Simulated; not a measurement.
# CaMg3Si4O12 (C2): Si_Mg (site 2), q = +2

One charge state (+2) of a antisite in CaMg3Si4O12 (C2), run in a cell of 80 host atoms with 1 Mg taken out and 1 Si put in.

Main program and level: unnamed code; plane-wave PAW DFT, PBEsol; relaxation and single points of a defect supercell at fixed charge in a uniform background.

### Step 1. The structure

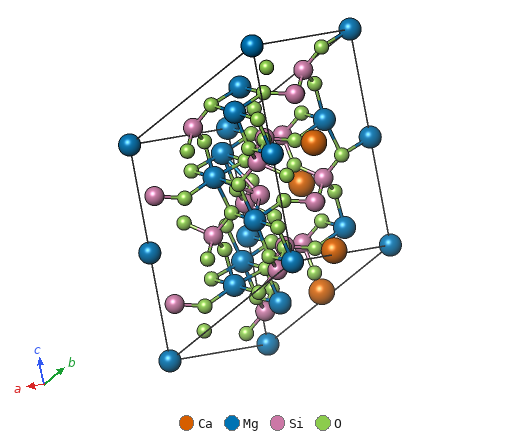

The cell as given, from a free direction (calcium orange, magnesium blue, silicon pink, oxygen green). Bonds to atoms that aren't drawn are left out. Some periodic images of atoms are drawn too.

The cell holds 80 atoms: 4 Ca, 11 Mg, 17 Si and 48 O. Cell: a = 10.321 Å, b = 9.607 Å, c = 13.176 Å, α = 51.0°, β = 61.9°, γ = 82.7°. It derives from CaMg3Si4O12 (space group C2). Nearest the centre at fractional (0.372, 0.628, 0.372): Si13 at 0.00 Å, O43 at 2.02 Å, O46 at 2.02 Å, O50 at 2.03 Å, O55 at 2.03 Å, O77 at 2.97 Å, O73 at 2.97 Å, O65 at 2.99 Å. The cell carries charge +2.

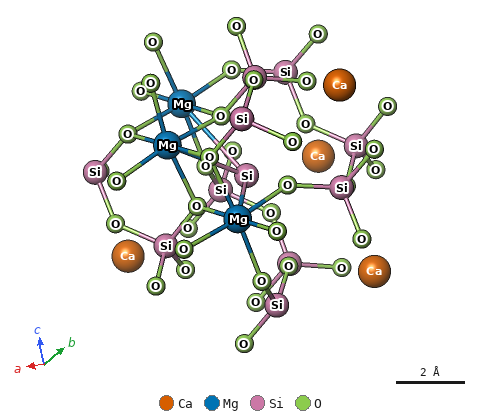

The atoms within 5 Å of the centre.

The host's dielectric constants go in as inputs: principal values (2.94, 2.96, 3.04) for the electrons alone, principal values (7.02, 8.02, 8.51) with the ions, computed on the host (DFPT, PBEsol).

The cell's shortest repeat is 9.6 Å.

### Step 2. Relaxation, PBEsol

Random displacements of about 0.05 Å break the site symmetry at the start, so that the relaxation can reach a distorted minimum if there is one. Forces are taken at one point at (¼, ¼, ¼). The cell holds 2 electrons fewer than the neutral one, with a uniform background that keeps it neutral on the whole.

qp2.relax/input.yaml

```yaml
crystal:
  lattice:
    - [-1.56522574, 8.88673613, 5.01060885]
    - [8.16220748, 0.0, 5.06687067]
    - [9.72743322, 8.88673613, 0.05626182]
  atoms:
    - { symbol: Ca, position: [0.40057932, 0.09942068, 0.40057932] }
    - { symbol: Ca, position: [0.40057932, 0.09942068, 0.90057932] }
    - { symbol: Ca, position: [0.90057932, 0.59942068, 0.40057932] }
    - { symbol: Ca, position: [0.90057932, 0.59942068, 0.90057932] }
    - { symbol: Mg, position: [0.20434025, 0.29565975, 0.20434025] }
    - { symbol: Mg, position: [0.20434025, 0.29565975, 0.70434025] }
    - { symbol: Mg, position: [0.70434025, 0.79565975, 0.20434025] }
    - { symbol: Mg, position: [0.70434025, 0.79565975, 0.70434025] }
    - { symbol: Mg, position: [0.04814516, 0.95185484, 0.04814516] }
    - { symbol: Mg, position: [0.04814516, 0.95185484, 0.54814516] }
    - { symbol: Mg, position: [0.54814516, 0.45185484, 0.04814516] }
    - { symbol: Mg, position: [0.54814516, 0.45185484, 0.54814516] }
    - { symbol: Si, position: [0.37229638, 0.62770362, 0.37229638] }
    - { symbol: Mg, position: [0.37229638, 0.62770362, 0.87229638] }
    - { symbol: Mg, position: [0.87229638, 0.12770362, 0.37229638] }
    - { symbol: Mg, position: [0.87229638, 0.12770362, 0.87229638] }
    - { symbol: Si, position: [0.14703778, 0.34875196, 0.44414835] }
    - { symbol: Si, position: [0.14703778, 0.34875196, 0.94414835] }
    - { symbol: Si, position: [0.64703778, 0.84875196, 0.44414835] }
    - { symbol: Si, position: [0.64703778, 0.84875196, 0.94414835] }
    - { symbol: Si, position: [0.44414835, 0.06006191, 0.14703778] }
    - { symbol: Si, position: [0.44414835, 0.06006191, 0.64703778] }
    - { symbol: Si, position: [0.94414835, 0.56006191, 0.14703778] }
    - { symbol: Si, position: [0.94414835, 0.56006191, 0.64703778] }
    - { symbol: Si, position: [0.10340743, 0.90791398, 0.30247224] }
    - { symbol: Si, position: [0.10340743, 0.90791398, 0.80247224] }
    - { symbol: Si, position: [0.60340743, 0.40791398, 0.30247224] }
    - { symbol: Si, position: [0.60340743, 0.40791398, 0.80247224] }
    - { symbol: Si, position: [0.30247224, 0.68620635, 0.10340743] }
    - { symbol: Si, position: [0.30247224, 0.68620635, 0.60340743] }
    - { symbol: Si, position: [0.80247224, 0.18620635, 0.10340743] }
    - { symbol: Si, position: [0.80247224, 0.18620635, 0.60340743] }
    - { symbol: O, position: [0.18391684, 0.2127018, 0.4063647] }
    - { symbol: O, position: [0.18391684, 0.2127018, 0.9063647] }
    - { symbol: O, position: [0.68391684, 0.7127018, 0.4063647] }
    - { symbol: O, position: [0.68391684, 0.7127018, 0.9063647] }
    - { symbol: O, position: [0.4063647, 0.19701666, 0.18391684] }
    - { symbol: O, position: [0.4063647, 0.19701666, 0.68391684] }
    - { symbol: O, position: [0.9063647, 0.69701666, 0.18391684] }
    - { symbol: O, position: [0.9063647, 0.69701666, 0.68391684] }
    - { symbol: O, position: [0.06554872, 0.04019463, 0.3446763] }
    - { symbol: O, position: [0.06554872, 0.04019463, 0.8446763] }
    - { symbol: O, position: [0.56554872, 0.54019463, 0.3446763] }
    - { symbol: O, position: [0.56554872, 0.54019463, 0.8446763] }
    - { symbol: O, position: [0.3446763, 0.54958035, 0.06554872] }
    - { symbol: O, position: [0.3446763, 0.54958035, 0.56554872] }
    - { symbol: O, position: [0.8446763, 0.04958035, 0.06554872] }
    - { symbol: O, position: [0.8446763, 0.04958035, 0.56554872] }
    - { symbol: O, position: [0.23958827, 0.37304052, 0.00408905] }
    - { symbol: O, position: [0.23958827, 0.37304052, 0.50408905] }
    - { symbol: O, position: [0.73958827, 0.87304052, 0.00408905] }
    - { symbol: O, position: [0.73958827, 0.87304052, 0.50408905] }
    - { symbol: O, position: [0.00408905, 0.38328216, 0.23958827] }
    - { symbol: O, position: [0.00408905, 0.38328216, 0.73958827] }
    - { symbol: O, position: [0.50408905, 0.88328216, 0.23958827] }
    - { symbol: O, position: [0.50408905, 0.88328216, 0.73958827] }
    - { symbol: O, position: [0.01344268, 0.90595329, 0.23249688] }
    - { symbol: O, position: [0.01344268, 0.90595329, 0.73249688] }
    - { symbol: O, position: [0.51344268, 0.40595329, 0.23249688] }
    - { symbol: O, position: [0.51344268, 0.40595329, 0.73249688] }
    - { symbol: O, position: [0.23249688, 0.84810715, 0.01344268] }
    - { symbol: O, position: [0.23249688, 0.84810715, 0.51344268] }
    - { symbol: O, position: [0.73249688, 0.34810715, 0.01344268] }
    - { symbol: O, position: [0.73249688, 0.34810715, 0.51344268] }
    - { symbol: O, position: [0.45978569, 0.79368823, 0.05974129] }
    - { symbol: O, position: [0.45978569, 0.79368823, 0.55974129] }
    - { symbol: O, position: [0.95978569, 0.29368823, 0.05974129] }
    - { symbol: O, position: [0.95978569, 0.29368823, 0.55974129] }
    - { symbol: O, position: [0.05974129, 0.68678478, 0.45978569] }
    - { symbol: O, position: [0.05974129, 0.68678478, 0.95978569] }
    - { symbol: O, position: [0.55974129, 0.18678478, 0.45978569] }
    - { symbol: O, position: [0.55974129, 0.18678478, 0.95978569] }
    - { symbol: O, position: [0.28693546, 0.96796815, 0.1809872] }
    - { symbol: O, position: [0.28693546, 0.96796815, 0.6809872] }
    - { symbol: O, position: [0.78693546, 0.46796815, 0.1809872] }
    - { symbol: O, position: [0.78693546, 0.46796815, 0.6809872] }
    - { symbol: O, position: [0.1809872, 0.56410919, 0.28693546] }
    - { symbol: O, position: [0.1809872, 0.56410919, 0.78693546] }
    - { symbol: O, position: [0.6809872, 0.06410919, 0.28693546] }
    - { symbol: O, position: [0.6809872, 0.06410919, 0.78693546] }
  host:
    repeats: [1, 1, 1]
    atoms:
      - { symbol: Ca, position: [0.40057932, 0.09942068, 0.40057932] }
      - { symbol: Ca, position: [0.40057932, 0.09942068, 0.90057932] }
      # ... 78 more atoms of the perfect host
total_charge: 2
basis:
  ecutwfc: 420
  xc_grid: 2
hamiltonian:
  xc: pbesol
kpoints:
  mp_grid: { grid: [1, 1, 1], shift: [0.25, 0.25, 0.25] }
scf:
  occupations: { method: fixed }
  max_iter: 60
output:
  forces: true
  charged_corrections:
    epsilon: [[2.95, 0.0, 0.03], [0.0, 2.96, 0.0], [0.03, 0.0, 3.03]]
    static_epsilon: [[8.32, 0.0, -0.49], [0.0, 8.02, 0.0], [-0.49, 0.0, 7.21]]
    defect_position: [0.372296, 0.627704, 0.372296]
relax:
  f_tol: 0.02
  max_steps: 80
  random_displacement: { amplitude: 0.05, seed: 1193 }
checkpoint:
  write: "../qp2.relax.run"
  compress: false
  write_wavefunctions: true
  write_every: 100000
```

Run with:

```
$ dft run input.yaml --threads 4 --pin off --max-ram 7536MiB --backend cpu --events-out ev --progress --plain --runs-dir out
```

Numbers of over 12 decimals in the logs are rounded to 6 here.

Log:

```text
[... repeated set-up lines and file paths are left out, and long positions are rounded to six places ...]
Engine: dft, aarch64-unknown-linux-gnu
Pseudopotentials: kind: paw
Pseudopotential: Ca, paw, valence charge 10, recommended cutoff 420 eV (normal), Ca.paw
Pseudopotential: Mg, paw, valence charge 10, recommended cutoff 420 eV (normal), Mg.paw
Pseudopotential: Si, paw, valence charge 4, recommended cutoff 420 eV (normal), Si.paw
Pseudopotential: O, paw, valence charge 6, recommended cutoff 420 eV (normal), O.paw
Functional definition: PBEsol
  exchange = pbesol_x
  correlation = pbesol_c
Crystal: 80 atoms, lattice volume = 867.851 Å³
Basis set: ecut = 420 eV, 16945 PW (Γ), exchange–correlation on 144×144×180 points (8 copies of the dense FFT grid, shifted against one another)
Bands: 332, of which v1, the nominal top of the filled ones, is band 252 counted from 1 (251 counted from 0)
Symmetry: 1 space group operations
k-points: 1
Non-local potential: Ca, projectors of the file, l = 0: 3, l = 1: 2, l = 2: 2
Non-local potential: Mg, projectors of the file, l = 0: 3, l = 1: 2, l = 2: 1
Non-local potential: Si, projectors of the file, l = 0: 2, l = 1: 2, l = 2: 2
Non-local potential: O, projectors of the file, l = 0: 2, l = 1: 2, l = 2: 1
PAW form: soft (Blöchl's): semilocal exchange-correlation on the pseudo side does not see the compensation charge
PAW frozen core: Ca, regenerated for the run's functional, and the local potential with it (the file was generated under x = pbe(κ = 0.804, μ = 0.219515), c = pbe(β = 0.066725))
PAW frozen core: Mg, regenerated for the run's functional, and the local potential with it (the file was generated under x = pbe(κ = 0.804, μ = 0.219515), c = pbe(β = 0.066725))
PAW frozen core: Si, regenerated for the run's functional, and the local potential with it (the file was generated under x = pbe(κ = 0.804, μ = 0.219515), c = pbe(β = 0.066725))
PAW frozen core: O, regenerated for the run's functional, and the local potential with it (the file was generated under x = pbe(κ = 0.804, μ = 0.219515), c = pbe(β = 0.066725))
PAW one-centre angular grid: Ca, 110 points (default); XC on 64 Gauss nodes
PAW one-centre angular grid: Mg, 110 points (default); XC on 64 Gauss nodes
PAW one-centre angular grid: Si, 110 points (default); XC on 64 Gauss nodes
PAW one-centre angular grid: O, 110 points (default); XC on 64 Gauss nodes
Initial density: superposition of atomic densities (neutral atoms scaled as one to the charged cell's electrons: chi_scale 0, normalization atom), corrected by the library's trained network
Initial wavefunctions: pseudopotential atomic-orbital guess
Functional: x = pbesol(κ = 0.804, μ = 0.123457), c = pbesol(β = 0.046)
SCF iter   1: F=—  HF=-65814.528787 eV  |F-HF|=—  |Δ(HF+E_count)|=         —  Δρ=1.65e-2  dr2=7.26e0  ethr=1.77e-3  ⟨swp⟩=5.0  Hψ=1073  notcnv=0  defer=78
preconditioner: auto → Resta (q_TF=auto, 2.492 Å⁻¹)  ε∞=3.4  [insulator: Δε(μ)=1.751 eV  Ē_g=16.371 eV  n_scr=216 (ndim 8)  ℏωp=25.5 eV  f_vac=0.005  ε∞_Penn≈3.4]
SCF iter   2: F=—  HF=-65812.551597 eV  |F-HF|=—  |Δ(HF+E_count)|=    1.98e0  Δρ=8.37e-3  dr2=1.55e0  ethr=1.44e-3  ⟨swp⟩=3.0  Hψ=488  notcnv=0  defer=78
SCF iter   3: F=—  HF=-65813.530243 eV  |F-HF|=—  |Δ(HF+E_count)|=   9.79e-1  Δρ=3.18e-2  dr2=1.88e1  ethr=3.07e-4  ⟨swp⟩=5.0  Hψ=456  notcnv=0  defer=78  recentre
SCF iter   4: F=—  HF=-65812.300410 eV  |F-HF|=—  |Δ(HF+E_count)|=    1.23e0  Δρ=1.21e-2  dr2=2.30e0  ethr=3.07e-4  ⟨swp⟩=3.0  Hψ=496  notcnv=0  defer=78
SCF iter   5: F=—  HF=-65812.389921 eV  |F-HF|=—  |Δ(HF+E_count)|=   8.95e-2  Δρ=8.68e-3  dr2=1.22e0  ethr=3.07e-4  ⟨swp⟩=3.0  Hψ=421  notcnv=0  defer=78
SCF iter   6: F=—  HF=-65812.274386 eV  |F-HF|=—  |Δ(HF+E_count)|=   1.16e-1  Δρ=5.86e-3  dr2=6.74e-1  ethr=2.42e-4  ⟨swp⟩=2.0  Hψ=258  notcnv=0  defer=78
SCF iter   7: F=—  HF=-65812.267500 eV  |F-HF|=—  |Δ(HF+E_count)|=   6.89e-3  Δρ=2.44e-2  dr2=1.12e1  ethr=1.34e-4  ⟨swp⟩=2.0  Hψ=259  notcnv=0  defer=78  recentre
SCF iter   8: F=—  HF=-65812.221655 eV  |F-HF|=—  |Δ(HF+E_count)|=   4.58e-2  Δρ=4.54e-3  dr2=3.98e-1  ethr=1.34e-4  ⟨swp⟩=1.0  Hψ=340  notcnv=0  defer=77
SCF iter   9: F=—  HF=-65812.214502 eV  |F-HF|=—  |Δ(HF+E_count)|=   7.15e-3  Δρ=3.45e-3  dr2=2.49e-1  ethr=7.90e-5  ⟨swp⟩=2.0  Hψ=258  notcnv=0  defer=76
SCF iter  10: F=—  HF=-65812.213168 eV  |F-HF|=—  |Δ(HF+E_count)|=   1.33e-3  Δρ=3.92e-3  dr2=3.01e-1  ethr=4.94e-5  ⟨swp⟩=1.0  Hψ=256  notcnv=0  defer=76
SCF iter  11: F=—  HF=-65812.208824 eV  |F-HF|=—  |Δ(HF+E_count)|=   4.34e-3  Δρ=2.91e-3  dr2=1.61e-1  ethr=4.94e-5  ⟨swp⟩=1.0  Hψ=256  notcnv=0  defer=76
SCF iter  12: F=—  HF=-65812.207398 eV  |F-HF|=—  |Δ(HF+E_count)|=   1.43e-3  Δρ=2.52e-3  dr2=1.18e-1  ethr=3.20e-5  ⟨swp⟩=1.0  Hψ=256  notcnv=0  defer=76
SCF iter  13: F=—  HF=-65812.206915 eV  |F-HF|=—  |Δ(HF+E_count)|=   4.83e-4  Δρ=2.32e-3  dr2=1.03e-1  ethr=2.35e-5  ⟨swp⟩=1.0  Hψ=256  notcnv=0  defer=76
SCF iter  14: F=—  HF=-65812.205744 eV  |F-HF|=—  |Δ(HF+E_count)|=   1.17e-3  Δρ=6.00e-4  dr2=3.92e-3  ethr=2.04e-5  ⟨swp⟩=1.0  Hψ=256  notcnv=0  defer=76
SCF iter  15: F=—  HF=-65812.207260 eV  |F-HF|=—  |Δ(HF+E_count)|=   1.52e-3  Δρ=3.42e-3  dr2=2.18e-1  ethr=7.78e-7  ⟨swp⟩=2.0  Hψ=406  notcnv=0  defer=76
[...]
relax step   1: F+E_penalty+E_count = -65812.20523304 eV  Δ(F+E_penalty+E_count) = +0.000e0 eV  max|allowed force component| = 4.309e0 eV/Å  Δτ_max = 0.0000 Å  (30 SCF iters, dr2 threshold 1.00e-5 eV, accepted)
[...]
relax step   2: F+E_penalty+E_count = -65814.90170781 eV  Δ(F+E_penalty+E_count) = -2.696e0 eV  max|allowed force component| = 3.827e0 eV/Å  Δτ_max = 0.0925 Å  (12 SCF iters, dr2 threshold 1.00e-4 eV, accepted)
relax step   3: F+E_penalty+E_count = -65817.80801173 eV  Δ(F+E_penalty+E_count) = -2.906e0 eV  max|allowed force component| = 1.672e0 eV/Å  Δτ_max = 0.1994 Å  (6 SCF iters, dr2 threshold 1.00e-4 eV, accepted)
relax step   4: F+E_penalty+E_count = -65818.68540092 eV  Δ(F+E_penalty+E_count) = -8.774e-1 eV  max|allowed force component| = 1.095e0 eV/Å  Δτ_max = 0.2000 Å  (6 SCF iters, dr2 threshold 1.00e-4 eV, accepted)
relax step   5: F+E_penalty+E_count = -65818.82622333 eV  Δ(F+E_penalty+E_count) = -1.408e-1 eV  max|allowed force component| = 3.420e-1 eV/Å  Δτ_max = 0.0579 Å  (5 SCF iters, dr2 threshold 1.00e-4 eV, accepted)
relax step   6: F+E_penalty+E_count = -65818.86691909 eV  Δ(F+E_penalty+E_count) = -4.070e-2 eV  max|allowed force component| = 1.389e-1 eV/Å  Δτ_max = 0.0305 Å  (5 SCF iters, dr2 threshold 1.14e-5 eV, accepted)
relax step   7: F+E_penalty+E_count = -65818.87589847 eV  Δ(F+E_penalty+E_count) = -8.979e-3 eV  max|allowed force component| = 7.744e-2 eV/Å  Δτ_max = 0.0595 Å  (7 SCF iters, dr2 threshold 1.88e-6 eV, accepted)
relax step   8: F+E_penalty+E_count = -65818.87967851 eV  Δ(F+E_penalty+E_count) = -3.780e-3 eV  max|allowed force component| = 3.424e-2 eV/Å  Δτ_max = 0.0139 Å  (6 SCF iters, dr2 threshold 9.89e-7 eV, accepted)
[...]
relax step   9: F+E_penalty+E_count = -65818.88036185 eV  Δ(F+E_penalty+E_count) = -6.833e-4 eV  max|allowed force component| = 1.230e-2 eV/Å  Δτ_max = 0.0122 Å  (6 SCF iters, accepted)
NSCF: frozen V_eff on 1 k-points
the band table was solved once a step of the walk had ended and its energy, with any forces and stress, was formed, with the checks that follow a solve (1540 applications of the Hamiltonian). They found nothing against the state; [...]
SCF converged after 6 iterations
Free energy (F): -65818.880362 eV
Harris-Foulkes:  -65818.880362 eV  (|F-HF|=3.95e-8)
Internal energy: -65818.880362 eV  (E = F + TS)
E sigma→0 (E₀):  -65818.880362 eV
Fermi energy:    5.758043 eV
--- Per-component energies (eV) ---
  E_band       = -4492.069182
  E_kinetic    = 11232.620722
  E_local      = -38635.534564  (includes V_loc(G=0)·N_el)
  E_nonlocal   = 4035.426341
  E_hartree    = 13822.770703
  E_xc         = -5325.676573
  E_vxc        = -6428.919009  (∫ρ·V_xc dr)
  E_paw        = -22264.347631  (= ΣΔE_a)
  E_vpaw       = -2341.313145  (= ΣTr[D̂ρ^β])
  E_aug_tail   = 0.121171  (compensation charges beyond the density's cutoff)
  E_ewald      = -28687.613543
  E_core_change = 3.353013  (= ΣΔE_core)
  E_smearing   = -0.000000  (= −TS)
  E_closure    = -0.000000  (closes the sum)
  E_deformation_potential = 30.990598  (in the stress; not in F)
  Σ components = -65818.880362   (vs F -65818.880362, Δ=0.00e0)
--- Forces (eV/Å), atoms counted from 1 ---
  atom   1  Ca    -0.00026506    -0.01230529     0.00244543
  atom   2  Ca    -0.00509535    -0.00544391    -0.00471560
  [... 3 atoms left out ...]
  atom   6  Mg     0.00299934     0.00167825    -0.00320452
  [... 6 atoms left out ...]
  atom  13  Si     0.00069136     0.00580669     0.00078638
  [... 29 atoms left out ...]
  atom  43  O     -0.00009287     0.00171909    -0.00016002
  [... 2 atoms left out ...]
  atom  46  O     -0.00125962     0.00189870    -0.00195933
  [... 3 atoms left out ...]
  atom  50  O      0.00292874    -0.00069332     0.00041478
  [... 4 atoms left out ...]
  atom  55  O     -0.00186971    -0.00115243    -0.00272503
  [... 9 atoms left out ...]
  atom  65  O     -0.00053144     0.00033630    -0.00148783
  [... 3 atoms left out ...]
  atom  69  O      0.00112716    -0.00111845     0.00196906
  [... 3 atoms left out ...]
  atom  73  O     -0.00003373    -0.00126886    -0.00368879
  [... 3 atoms left out ...]
  atom  77  O      0.00020688    -0.00190736     0.00117933
  [... 3 atoms left out ...]
  max |Σ_I F_I| component: 1.12e-4 eV/Å
--- Charged-cell corrections in eV (Makov–Payne, q = +2.000 e, ε = [[8.320, 0.000, -0.490], [0.000, 8.020, 0.000], [-0.490, 0.000, 7.210]]) ---
  F (periodic)     = -65818.880362  (uncorrected; the corrections below are reported, never added to it)
  E_corr1          = +1.109606  (monopole, q²α_M/2ε̄L, of the cell on which ε is isotropic)
  F Makov-Payne    = -65817.770756  (F + E_corr1; no measured alignment; for a localised charge, not one spread in a band: unchecked)
  no potential alignment in this run, which stands beside a crystal: run the host's input off dft write-host-input, and read the two finished runs by dft place-levels (neither reads a slab, a wire or a sheet, whose cell leaves a vacuum)
--- Band table (eV) ---
  k-point 0: bands = ["-66.8185", "-66.6014", "-66.6008", "-66.3144", [... 324 left out ...] "16.7753", "16.8392", "16.8827", "16.9351"]
--- Relaxed structure (9 steps of the walk, 9 accepted, 0 SCFs on fresh bases) ---
  F+E_penalty+E_count = -65818.88036185 eV   max|allowed force component| = 1.230e-2 eV/Å
  atoms:
    - { symbol: Ca, position: [0.401586, 0.097623, 0.402490] }
    - { symbol: Ca, position: [0.395709, 0.095661, 0.906129] }
    [... 3 atoms left out ...]
    - { symbol: Mg, position: [0.198347, 0.286073, 0.721593] }
    [... 6 atoms left out ...]
    - { symbol: Si, position: [0.392148, 0.607219, 0.392842] }
    [... 29 atoms left out ...]
    - { symbol: O, position: [0.553807, 0.540604, 0.349158] }
    [... 2 atoms left out ...]
    - { symbol: O, position: [0.348002, 0.555823, 0.554608] }
    [... 3 atoms left out ...]
    - { symbol: O, position: [0.262574, 0.443953, 0.458843] }
    [... 4 atoms left out ...]
    - { symbol: O, position: [0.458428, 0.834027, 0.263168] }
    [... 9 atoms left out ...]
    - { symbol: O, position: [0.458971, 0.803965, 0.047857] }
    [... 3 atoms left out ...]
    - { symbol: O, position: [0.047347, 0.688685, 0.459603] }
    [... 3 atoms left out ...]
    - { symbol: O, position: [0.271422, 0.976764, 0.173830] }
    [... 3 atoms left out ...]
    - { symbol: O, position: [0.173176, 0.577661, 0.271920] }
    [... 3 atoms left out ...]
```

The job ended after 2.4 min (4 threads of Arm Neoverse V1, shared host; peak memory 1.9 GiB).

[end of part 1 of 2]

[Logs are printed without paths, hosts, clocks, repeated set-up lines and the standing remarks that a program may print on its own settings, such as how far it seeks lower states.]

[Hosts, paths, dates, database ids (printed as entryN), source tags and the programs' standing remarks are cut or masked in the printed files.]

[A defect's name tells the site on which it was built; relaxed atoms can leave that site.]

[For some hosts the program warned that the k-mesh of the response run may be too coarse for force constants and the static dielectric constant; such warnings are not shown here.]
